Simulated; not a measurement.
**InSe (model structure) sheet: optical absorption**

Aim: how much light one layer of InSe (model structure) absorbs, and at which energies. The cell was made here by substitution or stacking, whether or not such a phase is known.

Method: DFT, PBE, plane-wave PAW, default files, scalar-relativistic, independent-particle optical response without local fields.

## Step 1: Set-up

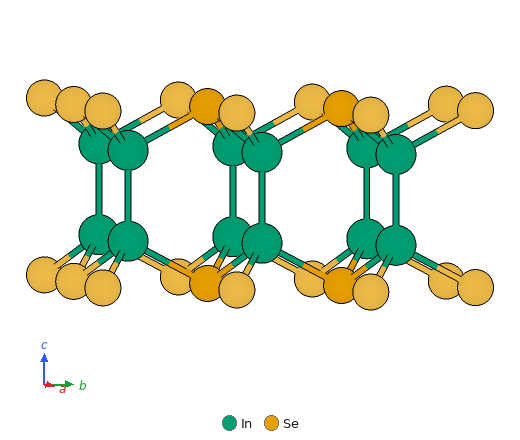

The cell as given, from the side, with the c axis up (indium teal, selenium orange). 1×2×1 cells are drawn. Some periodic images of atoms are drawn too.

The cell holds 4 atoms: 2 In and 2 Se. Its edges and angles: a = 4.055 Å, b = 4.055 Å, c = 33.996 Å, α = 90.0°, β = 90.0°, γ = 60.0°. All Ga replaced by In in a single layer of GaSe. Vacuum lies along c. The height across the vacuum is the one that the program set for its solve, not the one typed.

## Step 2: Relaxation

The structure was built or cut out here, so it is relaxed before any spectrum is computed.

This step: DFT, PBE, plane-wave PAW, default files, scalar-relativistic, relaxation.

File input.yaml:

```yaml
crystal:
  lattice:
    - [4.0549047, 0.0, 0.0]
    - [2.02745236, 3.51165048, 0.0]
    - [0.0, 0.0, 20.74487116]
  atoms:
    - { symbol: In, position: [0.0, 0.0, 0.43689915] }
    - { symbol: In, position: [0.0, 0.0, 0.56304777] }
    - { symbol: Se, position: [0.66666667, 0.66666667, 0.62286881] }
    - { symbol: Se, position: [0.66666667, 0.66666667, 0.37713119] }
  periodic: [true, true, false]
kpoints:
  mp_grid: { grid: [8, 8, 1] }
scf:
  occupations: { method: fermi_dirac, width: 0.05 }
hamiltonian:
  xc: pbe
  pseudopotentials: { kind: paw }
output:
  forces: true
  stress: true
relax:
  f_tol: 0.02
  max_steps: 50
  cell: {}
```

Command:

```console
$ dft run input.yaml --threads 4 --pin off --max-ram 8192MiB --backend cpu --events-out ev --progress --plain --runs-dir out
```

Numbers of over 12 decimals in the logs are rounded to 6 here.

The log of the run:

```text
Warning: crystal.periodic: the lattice vector that does not repeat stood 0.000° off the slab's normal, 20.745 Å along it as the deck builds it. The run solves the slab on a vector along the normal, 33.996 Å long, with every atom where it was (on the deck's vector they left 15.65 Å outside them, and the widest stretch free of ions among them is 2.62 Å). A fractional position that the run reports is one of the run's ce [...]
Warning: the atoms were moved onto the symmetric positions of the space group found under crystal.symmetry.tolerance 1.0e-5 (fractional; no operation is sought that the atoms, as they stand in a round, miss by more than twice it, and no atom is moved by as much as it), and the run uses the moved positions. Before a round's move an operation carried an atom to 5.51e-4 Å from where it should land, the largest such dist [...]
crystal.periodic: the lattice vector that does not repeat stood 0.000° off the slab's normal, 20.745 Å along it as the deck builds it. The run solves the slab on a vector along the normal, 33.996 Å long, with every atom where it was (on the deck's vector they left 15.65 Å outside them, and the widest stretch free of ions among them is 2.62 Å). A fractional position that the run reports is one of the run's cell, which [...]
Engine: dft, x86_64-unknown-linux-gnu
Pseudopotentials: kind: paw
Pseudopotential: In, paw, valence charge 13, recommended cutoff 420 eV (normal), In.paw
Pseudopotential: Se, paw, valence charge 16, recommended cutoff 420 eV (normal), Se.paw
Functional definition: PBE
  parameter kappa = 0.804
  parameter beta = 0.066725
  exchange = pbe_x(kappa = kappa, mu = beta*pi^2/3)
  correlation = pbe_c(beta = beta)
Crystal: 4 atoms, lattice volume = 484.077 Å³
Basis set: ecut = 420 eV, 9437 PW (Γ), exchange–correlation on 60×60×480 points (8 copies of the dense FFT grid, shifted against one another)
Bands: 35, of which v1, the nominal top of the filled ones, is band 29 counted from 1 (28 counted from 0)
Symmetry: 12 space group operations
Space group: P-6m2 (ITA 187), of the structure as read, at distance tolerance 7.9e-5 Å
k-points: 10 of 64 (time reversal used)
Non-local potential: In, projectors of the file, l = 0: 2, l = 1: 2, l = 2: 2, l = 3: 2
Non-local potential: Se, projectors of the file, l = 0: 2, l = 1: 2, l = 2: 3, l = 3: 1
PAW form: soft (Blöchl's): semilocal exchange-correlation on the pseudo side does not see the compensation charge
PAW one-centre angular grid: In, 590 points (default); XC on 64 Gauss nodes
PAW one-centre angular grid: Se, 590 points (default); XC on 64 Gauss nodes
Initial density: superposition of atomic densities (neutral atoms: chi_scale 0, normalization atom), corrected by the library's trained network
Initial wavefunctions: pseudopotential atomic-orbital guess
Functional: x = pbe(κ = 0.804, μ = 0.219515), c = pbe(β = 0.066725)
SCF iter   1: F=—  HF=-22135.791034 eV  |F-HF|=—  |Δ(HF+E_count)|=         —  Δρ=1.09e-3  dr2=9.08e-3  ethr=1.77e-3  ⟨swp⟩=11.7  Hψ=2024  notcnv=0
preconditioner: auto → Resta (q_TF=auto, 1.916 Å⁻¹)  ε∞=1.6  [insulator: Δε(μ)=1.485 eV  Ē_g=13.953 eV  σ=0.050 eV  W_gap=1.00  n_scr=62 (ndim 8)  ℏωp=10.4 eV  f_vac=0.746  D(μ)=0.00/eV (n_scr^D=0)  ε∞_Penn≈1.6  vacuum switching on, ρ_ref=1.4e-2 e/Å³]
SCF iter   2: F=—  HF=-22135.790266 eV  |F-HF|=—  |Δ(HF+E_count)|=   7.68e-4  Δρ=3.92e-4  dr2=2.34e-3  ethr=1.57e-5  ⟨swp⟩=3.3  Hψ=806  notcnv=0  defer=11
SCF iter   3: F=—  HF=-22135.790145 eV  |F-HF|=—  |Δ(HF+E_count)|=   1.21e-4  Δρ=2.37e-4  dr2=5.17e-4  ethr=4.03e-6  ⟨swp⟩=3.6  Hψ=587  notcnv=0  defer=11
SCF iter   4: F=—  HF=-22135.790223 eV  |F-HF|=—  |Δ(HF+E_count)|=   7.81e-5  Δρ=1.13e-4  dr2=8.09e-5  ethr=8.91e-7  ⟨swp⟩=2.7  Hψ=510  notcnv=0  defer=11
SCF iter   5: F=—  HF=-22135.790305 eV  |F-HF|=—  |Δ(HF+E_count)|=   8.21e-5  Δρ=3.31e-5  dr2=7.13e-6  ethr=1.39e-7  ⟨swp⟩=2.5  Hψ=511  notcnv=0  defer=11
SCF iter   6: F=—  HF=-22135.790313 eV  |F-HF|=—  |Δ(HF+E_count)|=   7.30e-6  Δρ=5.79e-6  dr2=1.23e-7  ethr=1.23e-8  ⟨swp⟩=3.1  Hψ=603  notcnv=0  defer=11
SCF iter   7: F=-22135.790313 eV  HF=-22135.790313 eV  |F-HF|=7.52e-9  |Δ(HF+E_count)|=   2.62e-7  Δρ=1.34e-6  dr2=1.18e-8  ethr=1.72e-10  ⟨swp⟩=6.0  Hψ=1438  notcnv=0
SCF 1 converged in 7 iterations: F = -22135.790313 eV  dr2 = 1.18e-8
  greatest PAW one-centre occupation: 1.000 electrons in one spin orbital (limit 2), on the Se atom at site 3 (counted from 0), in its partial waves of l = 2
relax step   1: F+E_penalty+E_count = -22135.79031295 eV  Δ(F+E_penalty+E_count) = +0.000e0 eV  max|allowed force component| = 1.038e0 eV/Å  Δτ_max = 0.0000 Å  P = +1.254 N/m  Ω = 484.077 Å³  fix = [c, alpha, beta]  reactions: c +0.000 N/m  (7 SCF iters, dr2 threshold 1.00e-7 eV, accepted)
Crystal: 4 atoms, lattice volume = 488.758 Å³
Basis set: ecut = 420 eV, 9497 PW (Γ), exchange–correlation on 60×60×480 points (8 copies of the dense FFT grid, shifted against one another)
Initial density: handed on by an earlier stage of this run
Initial wavefunctions: those handed on with the density
iter 1 solved again at ethr=1.45e-4 eV; its pass at ethr=3.10e-3 eV (dr2=8.40e-2 eV) is discarded
SCF iter   1: F=—  HF=-22135.928749 eV  |F-HF|=—  |Δ(HF+E_count)|=         —  Δρ=4.97e-3  dr2=8.39e-2  ethr=1.45e-4  ⟨swp⟩=2.2  Hψ=2274  notcnv=0
preconditioner: auto → Resta (q_TF=auto, 1.913 Å⁻¹)  ε∞=1.6  [insulator: Δε(μ)=1.390 eV  Ē_g=13.728 eV  σ=0.050 eV  W_gap=1.00  n_scr=62 (ndim 8)  ℏωp=10.4 eV  f_vac=0.733  D(μ)=0.00/eV (n_scr^D=0)  ε∞_Penn≈1.6  vacuum switching on, ρ_ref=1.4e-2 e/Å³]
SCF iter   2: F=—  HF=-22135.921308 eV  |F-HF|=—  |Δ(HF+E_count)|=   7.44e-3  Δρ=2.10e-3  dr2=2.89e-2  ethr=1.45e-4  ⟨swp⟩=3.2  Hψ=677  notcnv=0
SCF iter   3: F=—  HF=-22135.919881 eV  |F-HF|=—  |Δ(HF+E_count)|=   1.43e-3  Δρ=1.38e-3  dr2=1.12e-2  ethr=4.99e-5  ⟨swp⟩=3.0  Hψ=678  notcnv=0
SCF iter   4: F=—  HF=-22135.919600 eV  |F-HF|=—  |Δ(HF+E_count)|=   2.81e-4  Δρ=2.74e-4  dr2=2.35e-4  ethr=1.92e-5  ⟨swp⟩=2.1  Hψ=447  notcnv=0
SCF iter   5: F=—  HF=-22135.919898 eV  |F-HF|=—  |Δ(HF+E_count)|=   2.98e-4  Δρ=1.27e-4  dr2=4.67e-5  ethr=4.05e-7  ⟨swp⟩=3.1  Hψ=746  notcnv=0
SCF iter   6: F=—  HF=-22135.919914 eV  |F-HF|=—  |Δ(HF+E_count)|=   1.56e-5  Δρ=4.42e-5  dr2=1.04e-5  ethr=8.05e-8  ⟨swp⟩=2.9  Hψ=652  notcnv=0
SCF iter   7: F=—  HF=-22135.919910 eV  |F-HF|=—  |Δ(HF+E_count)|=   3.06e-6  Δρ=1.64e-5  dr2=1.02e-6  ethr=1.79e-8  ⟨swp⟩=2.5  Hψ=573  notcnv=0
SCF iter   8: F=-22135.919910 eV  HF=-22135.919910 eV  |F-HF|=1.16e-8  |Δ(HF+E_count)|=   3.11e-7  Δρ=3.01e-6  dr2=4.84e-8  ethr=6.90e-10  ⟨swp⟩=6.1  Hψ=1405  notcnv=0
SCF 2 converged in 8 iterations: F = -22135.919910 eV  dr2 = 4.84e-8
relax step   2: F+E_penalty+E_count = -22135.91991015 eV  Δ(F+E_penalty+E_count) = -1.296e-1 eV  max|allowed force component| = 3.405e-1 eV/Å  Δτ_max = 0.1957 Å  P = +0.118 N/m  Ω = 488.758 Å³  energy of the carried Pulay correction = -2.114e-4 eV  fix = [c, alpha, beta]  reactions: c +0.000 N/m  (8 SCF iters, dr2 threshold 4.00e-7 eV, accepted)
Crystal: 4 atoms, lattice volume = 489.605 Å³
iter 1 solved again at ethr=4.65e-6 eV; its pass at ethr=3.10e-3 eV (dr2=2.70e-3 eV) is discarded
SCF iter   1: F=—  HF=-22135.937340 eV  |F-HF|=—  |Δ(HF+E_count)|=         —  Δρ=9.95e-4  dr2=2.93e-3  ethr=4.65e-6  ⟨swp⟩=3.7  Hψ=2066  notcnv=0
preconditioner: auto → Resta (q_TF=auto, 1.912 Å⁻¹)  ε∞=1.6  [insulator: Δε(μ)=1.415 eV  Ē_g=13.723 eV  σ=0.050 eV  W_gap=1.00  n_scr=62 (ndim 8)  ℏωp=10.3 eV  f_vac=0.737  D(μ)=0.00/eV (n_scr^D=0)  ε∞_Penn≈1.6  vacuum switching on, ρ_ref=1.4e-2 e/Å³]
SCF iter   2: F=—  HF=-22135.937093 eV  |F-HF|=—  |Δ(HF+E_count)|=   2.46e-4  Δρ=4.35e-4  dr2=9.36e-4  ethr=4.65e-6  ⟨swp⟩=2.1  Hψ=547  notcnv=0
SCF iter   3: F=—  HF=-22135.937111 eV  |F-HF|=—  |Δ(HF+E_count)|=   1.75e-5  Δρ=2.64e-4  dr2=6.06e-4  ethr=1.61e-6  ⟨swp⟩=3.0  Hψ=591  notcnv=0
SCF iter   4: F=—  HF=-22135.937054 eV  |F-HF|=—  |Δ(HF+E_count)|=   5.66e-5  Δρ=4.16e-5  dr2=5.96e-6  ethr=1.04e-6  ⟨swp⟩=2.1  Hψ=395  notcnv=0
SCF iter   5: F=—  HF=-22135.937089 eV  |F-HF|=—  |Δ(HF+E_count)|=   3.49e-5  Δρ=2.50e-5  dr2=2.16e-6  ethr=1.03e-8  ⟨swp⟩=3.0  Hψ=754  notcnv=0
SCF iter   6: F=—  HF=-22135.937090 eV  |F-HF|=—  |Δ(HF+E_count)|=   3.98e-7  Δρ=8.91e-6  dr2=4.52e-7  ethr=3.72e-9  ⟨swp⟩=2.4  Hψ=572  notcnv=0
SCF iter   7: F=-22135.937089 eV  HF=-22135.937089 eV  |F-HF|=4.20e-8  |Δ(HF+E_count)|=   1.41e-7  Δρ=3.08e-6  dr2=5.18e-8  ethr=6.90e-10  ⟨swp⟩=6.0  Hψ=1359  notcnv=0
SCF 3 converged in 7 iterations: F = -22135.937089 eV  dr2 = 5.18e-8
  greatest PAW one-centre occupation: 1.000 electrons in one spin orbital (limit 2), on the Se atom at site 2 (counted from 0), in its partial waves of l = 2
relax step   3: F+E_penalty+E_count = -22135.93708946 eV  Δ(F+E_penalty+E_count) = -1.718e-2 eV  max|allowed force component| = 1.353e-1 eV/Å  Δτ_max = 0.0385 Å  P = +0.107 N/m  Ω = 489.605 Å³  energy of the carried Pulay correction = -2.493e-4 eV  fix = [c, alpha, beta]  reactions: c +0.000 N/m  (7 SCF iters, dr2 threshold 4.00e-7 eV, accepted)
[...]
relax step   4: F+E_penalty+E_count = -22135.93929676 eV  Δ(F+E_penalty+E_count) = -2.207e-3 eV  max|allowed force component| = 2.682e-2 eV/Å  Δτ_max = 0.0204 Å  P = +0.029 N/m  Ω = 490.527 Å³  energy of the carried Pulay correction = -2.905e-4 eV  fix = [c, alpha, beta]  reactions: c +0.000 N/m  (6 SCF iters, dr2 threshold 4.00e-7 eV, accepted)
[...]
relax step   5: F+E_penalty+E_count = -22135.93937234 eV  Δ(F+E_penalty+E_count) = -7.558e-5 eV  max|allowed force component| = 2.899e-3 eV/Å  Δτ_max = 0.0030 Å  P = +0.020 N/m  Ω = 490.828 Å³  energy of the carried Pulay correction = -3.039e-4 eV  fix = [c, alpha, beta]  reactions: c +0.000 N/m  (5 SCF iters, dr2 threshold 4.50e-8 eV, accepted)
Initial wavefunctions: pseudopotential atomic-orbital guess (no wavefunctions were taken with the density)
iter 1 solved again at ethr=2.63e-7 eV; its pass at ethr=3.10e-3 eV (dr2=1.52e-4 eV) is discarded
SCF iter   1: F=—  HF=-22135.932240 eV  |F-HF|=—  |Δ(HF+E_count)|=         —  Δρ=1.41e-4  dr2=2.26e-6  ethr=2.63e-7  ⟨swp⟩=5.0  Hψ=3249  notcnv=0
preconditioner: auto → Resta (q_TF=auto, 1.911 Å⁻¹)  ε∞=1.6  [insulator: Δε(μ)=1.406 eV  Ē_g=13.730 eV  σ=0.050 eV  W_gap=1.00  n_scr=62 (ndim 8)  ℏωp=10.3 eV  f_vac=0.738  D(μ)=0.00/eV (n_scr^D=0)  ε∞_Penn≈1.6  vacuum switching on, ρ_ref=1.4e-2 e/Å³]
SCF iter   2: F=—  HF=-22135.937013 eV  |F-HF|=—  |Δ(HF+E_count)|=   4.77e-3  Δρ=7.07e-5  dr2=6.56e-7  ethr=3.90e-9  ⟨swp⟩=3.7  Hψ=793  notcnv=0
SCF iter   3: F=—  HF=-22135.939515 eV  |F-HF|=—  |Δ(HF+E_count)|=   2.50e-3  Δρ=1.16e-5  dr2=9.77e-7  ethr=1.13e-9  ⟨swp⟩=4.2  Hψ=669  notcnv=0
SCF iter   4: F=—  HF=-22135.939638 eV  |F-HF|=—  |Δ(HF+E_count)|=   1.23e-4  Δρ=3.88e-6  dr2=7.04e-9  ethr=1.13e-9  ⟨swp⟩=2.7  Hψ=439  notcnv=0
SCF iter   5: F=—  HF=-22135.939674 eV  |F-HF|=—  |Δ(HF+E_count)|=   3.64e-5  Δρ=4.70e-7  dr2=8.39e-10  ethr=1.21e-11  ⟨swp⟩=4.0  Hψ=780  notcnv=0
SCF iter   6: F=—  HF=-22135.939675 eV  |F-HF|=—  |Δ(HF+E_count)|=   7.62e-7  Δρ=1.32e-7  dr2=9.51e-11  ethr=1.45e-12  ⟨swp⟩=2.6  Hψ=598  notcnv=0
SCF iter   7: F=-22135.939675 eV  HF=-22135.939675 eV  |F-HF|=1.05e-8  |Δ(HF+E_count)|=   5.08e-8  Δρ=3.07e-8  dr2=6.47e-12  ethr=1.00e-12  ⟨swp⟩=8.9  Hψ=1991  notcnv=0
SCF 6 converged in 7 iterations: F = -22135.939675 eV  dr2 = 6.47e-12
relax step   6: F+E_penalty+E_count = -22135.93967503 eV  Δ(F+E_penalty+E_count) = -3.027e-4 eV  max|allowed force component| = 2.815e-3 eV/Å  Δτ_max = 0.0000 Å  P = +0.018 N/m  Ω = 490.828 Å³  fix = [c, alpha, beta]  reactions: c +0.000 N/m  stress off target by 1.82e-2 N/m on what of the cell is left free  SCF on the basis re-selected at this cell (its energy is not comparable with the rows above)  (7 SCF iters)
basis re-selected at this cell: Δ(F+E_penalty+E_count) = -3.027e-4 eV, ΔP = -0.001 N/m vs the last step (what re-selecting the basis moved, of the pressure what is left beyond the Pulay correction that the steps carried, after the strain that the cell walked since its last selection, with what the two solves' SCF thresholds leave and, on support functions, any second-order correction that the steps lacked; it is no m [...]
SCF converged after 7 iterations
Free energy (F): -22135.939675 eV
Harris-Foulkes:  -22135.939675 eV  (|F-HF|=1.05e-8)
Internal energy: -22135.939675 eV  (E = F + TS)
E sigma→0 (E₀):  -22135.939675 eV
Entropy (-TS):   -0.000000 eV (-0.000 meV/atom)
Fermi energy:    -5.176444 eV
--- Per-component energies (eV) ---
  E_band       = -1634.511059
  E_kinetic    = 720.596317
  E_local      = -132473.547711  (includes V_loc(G=0)·N_el)
  E_nonlocal   = -457.012878
  E_hartree    = 65568.958619
  E_xc         = -637.630006
  E_vxc        = -392.980130  (∫ρ·V_xc dr)
  E_paw        = -12132.839386  (= ΣΔE_a)
  E_vpaw       = -169.482669  (= ΣTr[D̂ρ^β])
  E_aug_tail   = -0.001158  (compensation charges beyond the density's cutoff)
  E_ewald      = 57275.536529
  E_smearing   = -0.000000  (= −TS)
  E_closure    = -0.000000  (closes the sum)
  Σ components = -22135.939675   (vs F -22135.939675, Δ=0.00e0)
--- Forces (eV/Å), atoms counted from 1 ---
  atom   1  In    -0.00000000     0.00000000     0.00281466
  atom   2  In    -0.00000000     0.00000000    -0.00281466
  atom   3  Se     0.00000000    -0.00000000     0.00212103
  atom   4  Se     0.00000000    -0.00000000    -0.00212103
  max |Σ_I F_I| component: 2.95e-17 eV/Å
--- 2D stress c σ (N/m, compression-positive) ---
        0.018188       0.000000       0.000000
        0.000000       0.018188      -0.000000
        0.000000      -0.000000       0.000000
  P = ½ c Tr σ = 0.0182 N/m
--- Relaxed structure (5 steps of the walk, 5 accepted, 1 SCFs on fresh bases) ---
  F+E_penalty+E_count = -22135.93967503 eV   max|allowed force component| = 2.815e-3 eV/Å   (the final SCF, on the basis selected at the relaxed cell)
  cell:  # Å, volume = 490.8284 Å³
    - [4.083083, -5.8136241993304545e-9, 0]
    - [2.041542, 3.536054, 0]
    - [0, 0, 33.995591]
  atoms:
    - { symbol: In, position: [1.8777666152993363e-17, 1.7955818719827144e-17, 0.263555] }
    - { symbol: In, position: [1.8229767863315086e-17, 1.9051615296481306e-17, 0.346651] }
    - { symbol: Se, position: [0.666667, 0.666667, 0.384158] }
    - { symbol: Se, position: [0.666667, 0.666667, 0.226048] }
```

The job ended after 14 s (4 threads of Intel Xeon Platinum 8488C (Sapphire Rapids), shared host; peak memory 0.9 GiB; 55 s of CPU time).

With the open boundary the program solves in a cell lengthened to 34.0 Å along the normal; volumes below are of that cell.

Step by step:

```tsv
step	energy less that of the first step (eV)	largest force component (eV/Å)	volume (Å³)
1	0.0000	1.0381	484.08
2	-0.1296	0.3405	488.76
3	-0.1468	0.1353	489.60
4	-0.1490	0.0268	490.53
5	-0.1491	0.0029	490.83
6*	-0.1494	0.0028	490.83
```

Relaxation steps marked * repeat the geometry before them on a plane-wave basis chosen anew for their cell, so energy and pressure can jump there.

Forces are held to the 12 operations that the run works with; a distortion that breaks them can't arise in this run.

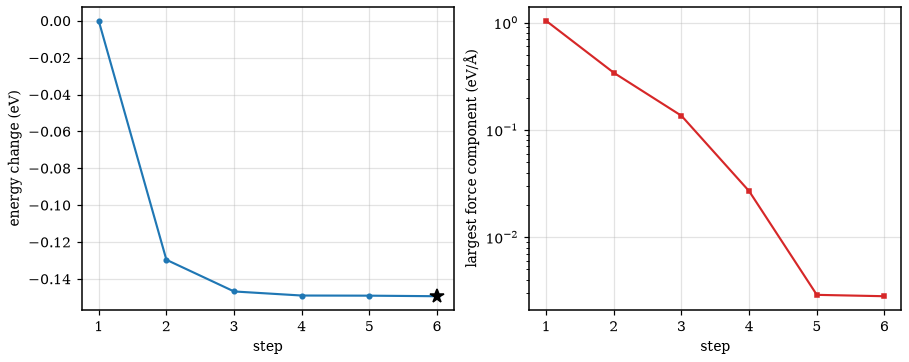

Energy and largest force along the relaxation. Stars mark steps on a basis chosen anew.

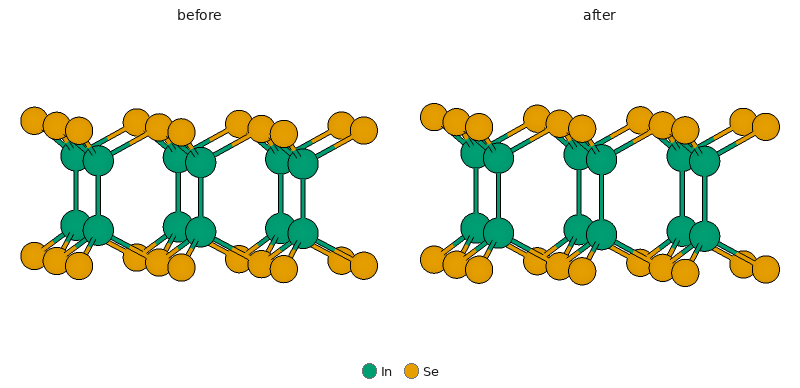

Before and after, at one scale.

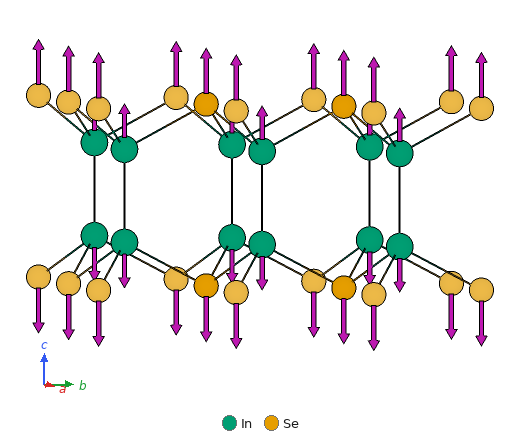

Displacements in the relaxation, exaggerated, measured against the changing cell; the longest in the cell stands for 0.14 Å. 1×2×1 cells are drawn. Some periodic images of atoms are drawn too.

```tsv
cell as run	before	after	change
a (Å)	4.055	4.083	+0.7 %
b (Å)	4.055	4.083	+0.7 %
```

The atoms that moved most (Å, along periodic axes as changes of fractional coordinates times the final cell, across vacuum about the mean position):

```tsv
atom	dx	dy	dz	length
Se3	0.000	0.000	0.139	0.139
Se4	0.000	0.000	-0.139	0.139
In1	0.000	0.000	-0.104	0.104
In2	0.000	0.000	0.104	0.104
```

The relaxed structure:

```cif
data_structure
_symmetry_space_group_name_H-M 'P 1'
_symmetry_Int_Tables_number 1
_cell_length_a 4.0831
_cell_length_b 4.0831
_cell_length_c 33.9956
_cell_angle_alpha 90.000
_cell_angle_beta 90.000
_cell_angle_gamma 60.000
_cell_volume 490.83
loop_
_atom_site_label
_atom_site_type_symbol
_atom_site_fract_x
_atom_site_fract_y
_atom_site_fract_z
_atom_site_occupancy
In1 In 0.00000 0.00000 0.26356 1
In2 In 0.00000 0.00000 0.34665 1
Se3 Se 0.66667 0.66667 0.38416 1
Se4 Se 0.66667 0.66667 0.22605 1
```

The relaxation ends with a largest force component of 0.0028 eV/Å.

(Part 1 of 2 ends here.)

[Logs are printed without paths, hosts, clocks, repeated set-up lines and the standing remarks that a program may print on its own settings, such as how far it seeks lower states.]

[Hosts, paths, dates, database ids (printed as entryN), source tags and the programs' standing remarks are cut or masked in the printed files.]
